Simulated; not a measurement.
# Direct or indirect: CaSe (Fm-3m)

```cif
data_structure
_symmetry_space_group_name_H-M 'P 1'
_symmetry_Int_Tables_number 1
_cell_length_a 4.1804
_cell_length_b 4.1804
_cell_length_c 4.1804
_cell_angle_alpha 60.000
_cell_angle_beta 60.000
_cell_angle_gamma 60.000
_cell_volume 51.66
loop_
_atom_site_label
_atom_site_type_symbol
_atom_site_fract_x
_atom_site_fract_y
_atom_site_fract_z
_atom_site_occupancy
Se1 Se 0.50000 0.50000 0.50000 1
Ca1 Ca 0.00000 0.00000 0.00000 1
```

Method: PBE, independent particles, without spin-orbit coupling, line width 0.15 eV (Gaussian). The band structure gives a fundamental gap of 2.03 eV. The spectrum of vertical transitions near the edge:

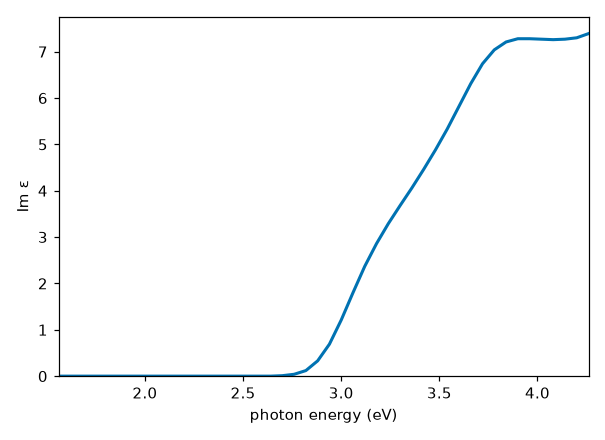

(1) Is the gap direct or indirect, and about where do vertical transitions set in?

## Answers

(1) Indirect, by the band path, whose least direct gap is 2.96 eV. The curves fit this: they stay near zero above 2.03 eV and rise only from about 3.0 eV, though a forbidden direct transition would look alike. Lines are broadened by 0.15 eV, which spreads the edge, and phonons, which would give weak absorption from the fundamental gap up, are left out.

What the underlying runs cost (PBE, CaSe, 2 atoms, k-mesh 7×7×7, cutoff 420 eV), all on 4 threads of AMD EPYC 9R45 (Zen 5), shared host:

| run | dense mesh | wall time |
| --- | --- | --- |
| SCF and bands | – | 5 s |
| SCF and optical response | 8×8×8 | 2.4 s |

[Logs are printed without paths, hosts, clocks, repeated set-up lines and the standing remarks that a program may print on its own settings, such as how far it seeks lower states.]
